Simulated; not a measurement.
**Geometry relaxation, with input and output: Hf3Sb2 (part 1 of 2)**

- system: Hf3Sb2 (R-3m, 5 atoms in the cell)
- method: DFT PBEsol, scalar-relativistic, plane waves, PAW, no spin polarisation

The structure was made by swapping elements on the sites of another compound; it need not be a known phase. It belongs to a series of runs on one base structure; here: N -> Sb on all its sites, cell and atoms relaxed.

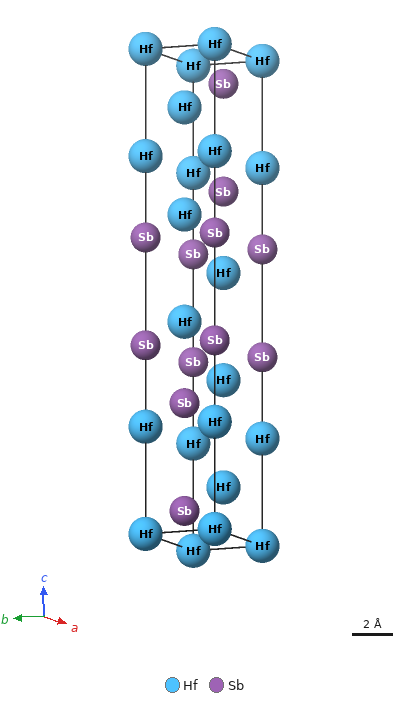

**Figure 1.** The structure as given in the input (spheres-only view of the cell 3 times as large as that of the calculation, set on its symmetry axes, seen at an oblique angle). An atom can appear more than once, as a periodic image.

## Input file
```yaml
crystal:
  lattice:
    - [1.812486019, 1.046439291, 8.7500505799]
    - [-1.812486019, 1.046439291, 8.7500505799]
    - [0.0, -2.0928785819, 8.7500505799]
  atoms:
    - { symbol: Hf, position: [0.778975136, 0.778975136, 0.778975136] }
    - { symbol: Hf, position: [0.221024864, 0.221024864, 0.221024864] }
    - { symbol: Hf, position: [0.0, 0.0, 0.0] }
    - { symbol: Sb, position: [0.6111305274, 0.6111305274, 0.6111305274] }
    - { symbol: Sb, position: [0.3888694726, 0.3888694726, 0.3888694726] }
basis:
  ecutwfc: 420
kpoints:
  mp_grid: { grid: [6, 6, 6] }
hamiltonian:
  xc: pbesol
scf:
  occupations: { method: gaussian, width: 0.1 }
output:
  forces: true
  stress: true
  eigenvalues: true
relax:
  adjacent_minimum: "off"
  f_tol: 0.05
  max_steps: 60
  cell: { stress_tol: 0.5 }
```

Machine: 1 thread of Arm Neoverse V1, 24 GiB of memory available, shared host.

Launched with:
```bash
dft run input.yaml --threads 1 --pin off --max-ram 2560MiB --backend cpu --events-out ev --progress --plain --runs-dir out
```

## The program's output
```
basis.fft_grid_basis auto: the FFT boxes are laid along the combinations [[1, 0, -1], [0, 1, -1], [0, 0, 1]] of the cell's own vectors, 3.625, 3.625 and 8.997 Å long. The dense box has 25×25×64 points. Along the cell's own vectors, as sized, it would have 64×64×64, 6.55 times as many. Of the 12 symmetry operations that the crystal satisfies within crystal.symmetry.tolerance (time reversal apart; of a slab, those that keep its plane) the dense box along the cell's own vectors carries 12, and the one as laid loses 8 of those. basis.fft_grid_basis: typed keeps the cell's own vectors: state it where this run's energies or levels are differenced outside the engine with another run's, or held beside a run that keeps those vectors.
Engine: dft, aarch64-unknown-linux-gnu
Pseudopotentials: kind: paw
Pseudopotential: Hf, paw, valence charge 26, recommended cutoff 420 eV (normal), Hf.paw
Pseudopotential: Sb, paw, valence charge 15, recommended cutoff 420 eV (normal), Sb.paw
Functional definition: PBEsol
  exchange = pbesol_x
  correlation = pbesol_c
Crystal: 5 atoms, lattice volume = 99.575 Å³
Basis set: ecut = 420 eV, 1913 PW (Γ), FFT grids on a1−a3, a2−a3, a3, exchange–correlation on 50×50×128 points (8 copies of the dense FFT grid, shifted against one another)
Bands: 65, of which v1, the nominal top of the filled ones, is band 54 counted from 1 (53 counted from 0)
Symmetry: 12 space group operations
Space group: R-3m (ITA 166), of the structure as read, at distance tolerance 4.6e-5 Å
k-points: 32 of 216
Non-local potential: Hf, projectors of the file, l = 0: 3, l = 1: 2, l = 2: 2, l = 3: 3
Non-local potential: Sb, projectors of the file, l = 0: 2, l = 1: 2, l = 2: 2, l = 3: 2
PAW form: soft (Blöchl's): semilocal exchange-correlation on the pseudo side does not see the compensation charge
PAW frozen core: Hf, regenerated for the run's functional, and the local potential with it (the file was generated under x = pbe(κ = 0.804, μ = 0.2195149727645171), c = pbe(β = 0.06672455060314922))
PAW frozen core: Sb, regenerated for the run's functional, and the local potential with it (the file was generated under x = pbe(κ = 0.804, μ = 0.2195149727645171), c = pbe(β = 0.06672455060314922))
PAW one-centre angular grid: Hf, 590 points (default); XC on 64 Gauss nodes
PAW one-centre angular grid: Sb, 590 points (default); XC on 64 Gauss nodes
Initial density: superposition of atomic densities (neutral atoms: chi_scale 0, normalization atom), corrected by the library's trained network
Initial wavefunctions: pseudopotential atomic-orbital guess
Functional: x = pbesol(κ = 0.804, μ = 0.12345679012345678), c = pbesol(β = 0.046)
SCF iter   1: F=—  HF=-59606.837062 eV  |F-HF|=—  |Δ(HF+E_count)|=         —  Δρ=6.69e-3  dr2=2.83e-1  ethr=1.77e-3  ⟨swp⟩=5.9  Hψ=7060  notcnv=0
preconditioner: auto → Kerker (q_TF=auto, 2.765 Å⁻¹)  [metal: Δε(μ)=0.019 eV  Ē_g=19.982 eV  σ=0.100 eV  W_gap=0.11  n_scr=36 (ndim 8)  ℏωp=37.6 eV  f_vac=0.000  D(μ)=1.22/eV (n_scr^D=4)]
SCF iter   2: F=—  HF=-59606.820037 eV  |F-HF|=—  |Δ(HF+E_count)|=   1.70e-2  Δρ=4.57e-3  dr2=1.52e-1  ethr=2.62e-4  ⟨swp⟩=1.0  Hψ=2400  notcnv=0
SCF iter   3: F=—  HF=-59606.799934 eV  |F-HF|=—  |Δ(HF+E_count)|=   2.01e-2  Δρ=1.26e-3  dr2=8.54e-3  ethr=1.40e-4  ⟨swp⟩=2.0  Hψ=2502  notcnv=0
SCF iter   4: F=—  HF=-59606.798327 eV  |F-HF|=—  |Δ(HF+E_count)|=   1.61e-3  Δρ=6.09e-4  dr2=4.96e-4  ethr=7.91e-6  ⟨swp⟩=2.1  Hψ=3657  notcnv=0  defer=17
SCF iter   5: F=—  HF=-59606.798031 eV  |F-HF|=—  |Δ(HF+E_count)|=   2.96e-4  Δρ=3.50e-4  dr2=1.64e-4  ethr=4.59e-7  ⟨swp⟩=2.2  Hψ=3667  notcnv=0  defer=17
SCF iter   6: F=—  HF=-59606.798025 eV  |F-HF|=—  |Δ(HF+E_count)|=   6.18e-6  Δρ=9.72e-5  dr2=1.61e-5  ethr=1.52e-7  ⟨swp⟩=2.0  Hψ=3656  notcnv=0  defer=17
SCF iter   7: F=—  HF=-59606.798029 eV  |F-HF|=—  |Δ(HF+E_count)|=   3.93e-6  Δρ=7.06e-5  dr2=8.98e-6  ethr=1.49e-8  ⟨swp⟩=2.0  Hψ=3734  notcnv=0  defer=29
SCF iter   8: F=—  HF=-59606.798024 eV  |F-HF|=—  |Δ(HF+E_count)|=   4.62e-6  Δρ=2.24e-5  dr2=6.03e-7  ethr=8.32e-9  ⟨swp⟩=2.0  Hψ=3567  notcnv=0  defer=29
SCF iter   9: F=—  HF=-59606.798024 eV  |F-HF|=—  |Δ(HF+E_count)|=   1.81e-7  Δρ=7.51e-6  dr2=9.37e-8  ethr=9.26e-11  ⟨swp⟩=10.2  Hψ=9358  notcnv=0
SCF iter  10: F=-59606.798024 eV  HF=-59606.798024 eV  |F-HF|=8.09e-9  |Δ(HF+E_count)|=   2.27e-8  Δρ=2.89e-6  dr2=1.25e-8  ethr=8.68e-11  ⟨swp⟩=4.6  Hψ=7072  notcnv=0
SCF 1 converged in 10 iterations: F = -59606.798024 eV  dr2 = 1.25e-8
  greatest PAW one-centre occupation: 0.998 electrons in one spin orbital (limit 2), on the Hf atom at site 1 (counted from 0), in its partial waves of l = 3
relax step   1: F+E_penalty+E_count = -59606.79802386 eV  Δ(F+E_penalty+E_count) = +0.000e0 eV  max|allowed force component| = 5.496e0 eV/Å  Δτ_max = 0.0000 Å  P = +40.785 GPa  Ω = 99.575 Å³  (10 SCF iters, dr2 threshold 1.00e-7 eV, accepted)
Crystal: 5 atoms, lattice volume = 111.513 Å³
Basis set: ecut = 420 eV, 2191 PW (Γ), FFT grids on a1−a3, a2−a3, a3, exchange–correlation on 50×50×128 points (8 copies of the dense FFT grid, shifted against one another)
Initial density: handed on by an earlier stage of this run
Initial wavefunctions: those handed on with the density
iter 1 solved again at ethr=1.30e-3 eV; its pass at ethr=3.10e-3 eV (dr2=1.40e0 eV) is discarded
SCF iter   1: F=—  HF=-59610.562971 eV  |F-HF|=—  |Δ(HF+E_count)|=         —  Δρ=1.87e-2  dr2=1.40e0  ethr=1.30e-3  ⟨swp⟩=1.0  Hψ=10803  notcnv=0
preconditioner: auto → Kerker (q_TF=auto, 2.714 Å⁻¹)  [metal: Δε(μ)=0.024 eV  Ē_g=19.700 eV  σ=0.100 eV  W_gap=0.13  n_scr=42 (ndim 8)  ℏωp=35.5 eV  f_vac=0.000  D(μ)=1.44/eV (n_scr^D=4)]
SCF iter   2: F=—  HF=-59610.424017 eV  |F-HF|=—  |Δ(HF+E_count)|=   1.39e-1  Δρ=1.10e-2  dr2=5.50e-1  ethr=1.30e-3  ⟨swp⟩=2.0  Hψ=2427  notcnv=0
SCF iter   3: F=—  HF=-59610.351951 eV  |F-HF|=—  |Δ(HF+E_count)|=   7.21e-2  Δρ=2.92e-3  dr2=2.30e-2  ethr=5.09e-4  ⟨swp⟩=4.0  Hψ=4383  notcnv=0
SCF iter   4: F=—  HF=-59610.337803 eV  |F-HF|=—  |Δ(HF+E_count)|=   1.41e-2  Δρ=2.15e-3  dr2=1.12e-2  ethr=2.13e-5  ⟨swp⟩=2.0  Hψ=3876  notcnv=0
SCF iter   5: F=—  HF=-59610.335185 eV  |F-HF|=—  |Δ(HF+E_count)|=   2.62e-3  Δρ=7.09e-4  dr2=5.51e-3  ethr=1.04e-5  ⟨swp⟩=2.3  Hψ=2792  notcnv=0
SCF iter   6: F=—  HF=-59610.334540 eV  |F-HF|=—  |Δ(HF+E_count)|=   6.45e-4  Δρ=3.33e-4  dr2=6.81e-4  ethr=5.10e-6  ⟨swp⟩=2.2  Hψ=2810  notcnv=0
SCF iter   7: F=—  HF=-59610.334526 eV  |F-HF|=—  |Δ(HF+E_count)|=   1.42e-5  Δρ=2.43e-4  dr2=7.77e-5  ethr=6.31e-7  ⟨swp⟩=2.0  Hψ=3734  notcnv=0
SCF iter   8: F=—  HF=-59610.334438 eV  |F-HF|=—  |Δ(HF+E_count)|=   8.74e-5  Δρ=9.20e-5  dr2=1.53e-5  ethr=7.19e-8  ⟨swp⟩=2.0  Hψ=3719  notcnv=0
SCF iter   9: F=—  HF=-59610.334434 eV  |F-HF|=—  |Δ(HF+E_count)|=   3.85e-6  Δρ=2.94e-5  dr2=1.93e-6  ethr=1.42e-8  ⟨swp⟩=2.0  Hψ=3716  notcnv=0
SCF iter  10: F=-59610.334434 eV  HF=-59610.334434 eV  |F-HF|=1.31e-7  |Δ(HF+E_count)|=   1.61e-7  Δρ=8.81e-6  dr2=1.54e-7  ethr=4.63e-10  ⟨swp⟩=9.2  Hψ=10689  notcnv=0
SCF 2 converged in 10 iterations: F = -59610.334434 eV  dr2 = 1.54e-7
relax step   2: F+E_penalty+E_count = -59610.33443413 eV  Δ(F+E_penalty+E_count) = -3.536e0 eV  max|allowed force component| = 2.496e0 eV/Å  Δτ_max = 0.1949 Å  P = +11.336 GPa  Ω = 111.513 Å³  energy of the carried Pulay correction = -4.701e-3 eV  (10 SCF iters, dr2 threshold 5.00e-7 eV, accepted)
Crystal: 5 atoms, lattice volume = 112.793 Å³
Basis set: ecut = 420 eV, 2209 PW (Γ), FFT grids on a1−a3, a2−a3, a3, exchange–correlation on 50×50×128 points (8 copies of the dense FFT grid, shifted against one another)
iter 1 solved again at ethr=1.51e-3 eV; its pass at ethr=3.10e-3 eV (dr2=1.63e0 eV) is discarded
SCF iter   1: F=—  HF=-59611.441164 eV  |F-HF|=—  |Δ(HF+E_count)|=         —  Δρ=1.74e-2  dr2=1.67e0  ethr=1.51e-3  ⟨swp⟩=1.0  Hψ=9858  notcnv=0
preconditioner: auto → Kerker (q_TF=auto, 2.709 Å⁻¹)  [metal: Δε(μ)=0.039 eV  Ē_g=19.517 eV  σ=0.100 eV  W_gap=0.22  n_scr=42 (ndim 8)  ℏωp=35.3 eV  f_vac=0.000  D(μ)=1.38/eV (n_scr^D=4)]
SCF iter   2: F=—  HF=-59611.306804 eV  |F-HF|=—  |Δ(HF+E_count)|=   1.34e-1  Δρ=9.62e-3  dr2=5.79e-1  ethr=1.51e-3  ⟨swp⟩=2.0  Hψ=2417  notcnv=0
SCF iter   3: F=—  HF=-59611.245546 eV  |F-HF|=—  |Δ(HF+E_count)|=   6.13e-2  Δρ=2.71e-3  dr2=4.33e-2  ethr=5.36e-4  ⟨swp⟩=3.0  Hψ=3635  notcnv=0  defer=29
SCF iter   4: F=—  HF=-59611.226007 eV  |F-HF|=—  |Δ(HF+E_count)|=   1.95e-2  Δρ=1.89e-3  dr2=9.66e-3  ethr=4.01e-5  ⟨swp⟩=2.5  Hψ=3950  notcnv=0  defer=29
SCF iter   5: F=—  HF=-59611.223993 eV  |F-HF|=—  |Δ(HF+E_count)|=   2.01e-3  Δρ=7.38e-4  dr2=1.52e-3  ethr=8.94e-6  ⟨swp⟩=2.0  Hψ=3680  notcnv=0  defer=29
SCF iter   6: F=—  HF=-59611.223632 eV  |F-HF|=—  |Δ(HF+E_count)|=   3.61e-4  Δρ=3.29e-4  dr2=1.45e-4  ethr=1.41e-6  ⟨swp⟩=2.0  Hψ=3686  notcnv=0  defer=29
SCF iter   7: F=—  HF=-59611.223504 eV  |F-HF|=—  |Δ(HF+E_count)|=   1.28e-4  Δρ=2.24e-4  dr2=7.30e-5  ethr=1.34e-7  ⟨swp⟩=3.0  Hψ=3947  notcnv=0  defer=29
SCF iter   8: F=—  HF=-59611.223477 eV  |F-HF|=—  |Δ(HF+E_count)|=   2.68e-5  Δρ=7.26e-5  dr2=1.12e-5  ethr=6.76e-8  ⟨swp⟩=2.0  Hψ=3655  notcnv=0  defer=29
SCF iter   9: F=—  HF=-59611.223474 eV  |F-HF|=—  |Δ(HF+E_count)|=   3.21e-6  Δρ=2.27e-5  dr2=1.21e-6  ethr=1.04e-8  ⟨swp⟩=2.0  Hψ=2988  notcnv=0  defer=29
SCF iter  10: F=-59611.223474 eV  HF=-59611.223474 eV  |F-HF|=8.58e-8  |Δ(HF+E_count)|=   2.23e-7  Δρ=8.05e-6  dr2=1.01e-7  ethr=4.63e-10  ⟨swp⟩=10.3  Hψ=9807  notcnv=0
SCF 3 converged in 10 iterations: F = -59611.223474 eV  dr2 = 1.01e-7
relax step   3: F+E_penalty+E_count = -59611.22347375 eV  Δ(F+E_penalty+E_count) = -8.890e-1 eV  max|allowed force component| = 5.934e-1 eV/Å  Δτ_max = 0.1947 Å  P = +6.079 GPa  Ω = 112.793 Å³  energy of the carried Pulay correction = -5.174e-3 eV  (10 SCF iters, dr2 threshold 5.00e-7 eV, accepted)
Crystal: 5 atoms, lattice volume = 115.360 Å³
Basis set: ecut = 420 eV, 2289 PW (Γ), FFT grids on a1−a3, a2−a3, a3, exchange–correlation on 50×50×128 points (8 copies of the dense FFT grid, shifted against one another)
iter 1 solved again at ethr=5.57e-5 eV; its pass at ethr=3.10e-3 eV (dr2=6.02e-2 eV) is discarded
SCF iter   1: F=—  HF=-59611.447495 eV  |F-HF|=—  |Δ(HF+E_count)|=         —  Δρ=5.62e-3  dr2=6.17e-2  ethr=5.57e-5  ⟨swp⟩=2.0  Hψ=10995  notcnv=0
preconditioner: auto → Kerker (q_TF=auto, 2.698 Å⁻¹)  [metal: Δε(μ)=0.016 eV  Ē_g=19.476 eV  σ=0.100 eV  W_gap=0.09  n_scr=44 (ndim 8)  ℏωp=34.9 eV  f_vac=0.000  D(μ)=1.96/eV (n_scr^D=4)]
SCF iter   2: F=—  HF=-59611.438370 eV  |F-HF|=—  |Δ(HF+E_count)|=   9.13e-3  Δρ=3.50e-3  dr2=2.57e-2  ethr=5.57e-5  ⟨swp⟩=1.1  Hψ=2084  notcnv=0
SCF iter   3: F=—  HF=-59611.433631 eV  |F-HF|=—  |Δ(HF+E_count)|=   4.74e-3  Δρ=9.49e-4  dr2=7.19e-4  ethr=2.38e-5  ⟨swp⟩=2.0  Hψ=3495  notcnv=0
SCF iter   4: F=—  HF=-59611.433372 eV  |F-HF|=—  |Δ(HF+E_count)|=   2.60e-4  Δρ=3.66e-4  dr2=2.64e-4  ethr=6.66e-7  ⟨swp⟩=3.0  Hψ=4018  notcnv=0
SCF iter   5: F=—  HF=-59611.433235 eV  |F-HF|=—  |Δ(HF+E_count)|=   1.37e-4  Δρ=1.82e-4  dr2=1.09e-4  ethr=2.45e-7  ⟨swp⟩=2.6  Hψ=3797  notcnv=0
SCF iter   6: F=—  HF=-59611.433209 eV  |F-HF|=—  |Δ(HF+E_count)|=   2.59e-5  Δρ=6.57e-5  dr2=1.29e-5  ethr=1.01e-7  ⟨swp⟩=2.0  Hψ=3420  notcnv=0
SCF iter   7: F=—  HF=-59611.433206 eV  |F-HF|=—  |Δ(HF+E_count)|=   3.18e-6  Δρ=2.34e-5  dr2=9.63e-7  ethr=1.19e-8  ⟨swp⟩=2.0  Hψ=3805  notcnv=0
SCF iter   8: F=-59611.433205 eV  HF=-59611.433205 eV  |F-HF|=1.03e-7  |Δ(HF+E_count)|=   2.26e-7  Δρ=6.79e-6  dr2=7.85e-8  ethr=4.63e-10  ⟨swp⟩=7.0  Hψ=10538  notcnv=0
SCF 4 converged in 8 iterations: F = -59611.433205 eV  dr2 = 7.85e-8
relax step   4: F+E_penalty+E_count = -59611.43320527 eV  Δ(F+E_penalty+E_count) = -2.097e-1 eV  max|allowed force component| = 2.093e-1 eV/Å  Δτ_max = 0.0546 Å  P = +1.839 GPa  Ω = 115.360 Å³  energy of the carried Pulay correction = -6.106e-3 eV  (8 SCF iters, dr2 threshold 5.00e-7 eV, accepted)
Crystal: 5 atoms, lattice volume = 116.889 Å³
iter 1 solved again at ethr=1.15e-4 eV; its pass at ethr=3.10e-3 eV (dr2=1.24e-1 eV) is discarded
SCF iter   1: F=—  HF=-59611.461194 eV  |F-HF|=—  |Δ(HF+E_count)|=         —  Δρ=2.83e-3  dr2=1.24e-1  ethr=1.15e-4  ⟨swp⟩=1.1  Hψ=10556  notcnv=0
preconditioner: auto → Kerker (q_TF=auto, 2.693 Å⁻¹)  [metal: Δε(μ)=0.034 eV  Ē_g=19.459 eV  σ=0.100 eV  W_gap=0.19  n_scr=44 (ndim 8)  ℏωp=34.7 eV  f_vac=0.000  D(μ)=2.30/eV (n_scr^D=4)]
SCF iter   2: F=—  HF=-59611.455468 eV  |F-HF|=—  |Δ(HF+E_count)|=   5.73e-3  Δρ=1.46e-3  dr2=3.30e-2  ethr=1.15e-4  ⟨swp⟩=1.0  Hψ=2080  notcnv=0
SCF iter   3: F=—  HF=-59611.453650 eV  |F-HF|=—  |Δ(HF+E_count)|=   1.82e-3  Δρ=6.14e-4  dr2=3.74e-3  ethr=3.05e-5  ⟨swp⟩=2.0  Hψ=2893  notcnv=0
SCF iter   4: F=—  HF=-59611.452729 eV  |F-HF|=—  |Δ(HF+E_count)|=   9.22e-4  Δρ=3.63e-4  dr2=4.60e-4  ethr=3.46e-6  ⟨swp⟩=2.0  Hψ=3353  notcnv=0
SCF iter   5: F=—  HF=-59611.452635 eV  |F-HF|=—  |Δ(HF+E_count)|=   9.39e-5  Δρ=1.42e-4  dr2=6.28e-5  ethr=4.26e-7  ⟨swp⟩=2.0  Hψ=3810  notcnv=0
SCF iter   6: F=—  HF=-59611.452622 eV  |F-HF|=—  |Δ(HF+E_count)|=   1.27e-5  Δρ=7.47e-5  dr2=5.72e-6  ethr=5.82e-8  ⟨swp⟩=2.0  Hψ=3807  notcnv=0
SCF iter   7: F=—  HF=-59611.452620 eV  |F-HF|=—  |Δ(HF+E_count)|=   2.42e-6  Δρ=2.22e-5  dr2=1.21e-6  ethr=5.30e-9  ⟨swp⟩=2.1  Hψ=3822  notcnv=0
SCF iter   8: F=—  HF=-59611.452619 eV  |F-HF|=—  |Δ(HF+E_count)|=   3.18e-7  Δρ=1.66e-5  dr2=3.99e-7  ethr=4.63e-10  ⟨swp⟩=7.2  Hψ=10534  notcnv=0
SCF iter   9: F=-59611.452619 eV  HF=-59611.452619 eV  |F-HF|=1.27e-8  |Δ(HF+E_count)|=   3.79e-7  Δρ=4.63e-6  dr2=3.33e-8  ethr=3.69e-10  ⟨swp⟩=5.0  Hψ=7914  notcnv=0
SCF 5 converged in 9 iterations: F = -59611.452619 eV  dr2 = 3.33e-8
relax step   5: F+E_penalty+E_count = -59611.45261890 eV  Δ(F+E_penalty+E_count) = -1.941e-2 eV  max|allowed force component| = 1.697e-1 eV/Å  Δτ_max = 0.0100 Å  P = -0.070 GPa  Ω = 116.889 Å³  energy of the carried Pulay correction = -6.651e-3 eV  (9 SCF iters, dr2 threshold 5.00e-7 eV, accepted)
Crystal: 5 atoms, lattice volume = 116.777 Å³
iter 1 solved again at ethr=6.56e-6 eV; its pass at ethr=3.10e-3 eV (dr2=7.08e-3 eV) is discarded
SCF iter   1: F=—  HF=-59611.455140 eV  |F-HF|=—  |Δ(HF+E_count)|=         —  Δρ=8.97e-4  dr2=7.01e-3  ethr=6.56e-6  ⟨swp⟩=1.6  Hψ=7023  notcnv=0
preconditioner: auto → Kerker (q_TF=auto, 2.693 Å⁻¹)  [metal: Δε(μ)=0.009 eV  Ē_g=19.439 eV  σ=0.100 eV  W_gap=0.05  n_scr=44 (ndim 8)  ℏωp=34.7 eV  f_vac=0.000  D(μ)=2.11/eV (n_scr^D=4)]
SCF iter   2: F=—  HF=-59611.454675 eV  |F-HF|=—  |Δ(HF+E_count)|=   4.64e-4  Δρ=5.10e-4  dr2=2.36e-3  ethr=6.49e-6  ⟨swp⟩=1.0  Hψ=2080  notcnv=0
SCF iter   3: F=—  HF=-59611.454525 eV  |F-HF|=—  |Δ(HF+E_count)|=   1.50e-4  Δρ=2.46e-4  dr2=2.95e-4  ethr=2.18e-6  ⟨swp⟩=2.0  Hψ=2873  notcnv=0
SCF iter   4: F=—  HF=-59611.454350 eV  |F-HF|=—  |Δ(HF+E_count)|=   1.75e-4  Δρ=1.15e-4  dr2=3.41e-5  ethr=2.73e-7  ⟨swp⟩=2.0  Hψ=3770  notcnv=0
SCF iter   5: F=—  HF=-59611.454346 eV  |F-HF|=—  |Δ(HF+E_count)|=   4.07e-6  Δρ=6.23e-5  dr2=1.12e-5  ethr=3.16e-8  ⟨swp⟩=2.0  Hψ=3775  notcnv=0
SCF iter   6: F=—  HF=-59611.454341 eV  |F-HF|=—  |Δ(HF+E_count)|=   4.33e-6  Δρ=2.68e-5  dr2=1.36e-6  ethr=1.04e-8  ⟨swp⟩=2.0  Hψ=3805  notcnv=0
SCF iter   7: F=-59611.454340 eV  HF=-59611.454340 eV  |F-HF|=2.96e-7  |Δ(HF+E_count)|=   9.13e-7  Δρ=1.38e-5  dr2=4.89e-7  ethr=4.63e-10  ⟨swp⟩=7.1  Hψ=10669  notcnv=0
SCF 6 converged in 7 iterations: F = -59611.454340 eV  dr2 = 4.89e-7
```

Timing: the PBEsol cell relaxation behind this (5 atoms in its input) needed 1.8 min (wall time) on one thread of Arm Neoverse V1. The machine was shared with other jobs. The program was a development build.
